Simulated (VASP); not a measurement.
# The crystal structure of Bi₂TeSe₂

Skippenite (Bi₂TeSe₂) (space group R3̄m, No. 166); a = 4.257 Å and c = 30.341 Å. Cell and atoms were relaxed with r²SCAN in VASP.

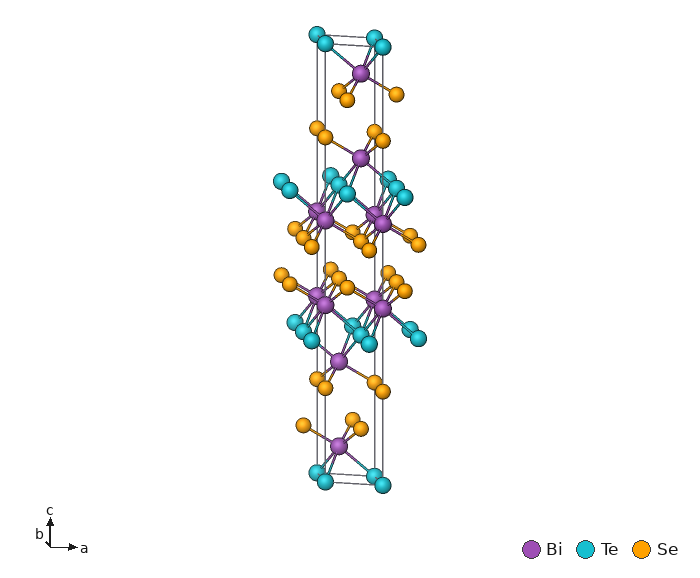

The frame is the conventional cell. Atoms beyond the cell are drawn where they complete the neighbours of those inside.

Around each Bi lie three Se and three Te, at the corners of a distorted octahedron, three at 2.88 Å and three at 3.25 Å. Each Te is bound to six Bi. Each Se is bound to three Bi. The bonds drawn link the atoms into layers; none run from one layer to the next.

With 3 formula units in a cell of 476.2 Å³ the density is 7.36 g/cm³. The relaxed cell's volume is 7.9 % larger than the measured one.

Measured cost: 16 min on 4 MPI ranks of Intel Xeon Platinum 8259CL at 2.50GHz (Skylake/Cascade Lake), shared host (VASP, whole script (driven by ASE), r2SCAN, Bi2TeSe2, 5 atoms, k-mesh 7×7×7, cutoff 400 eV).
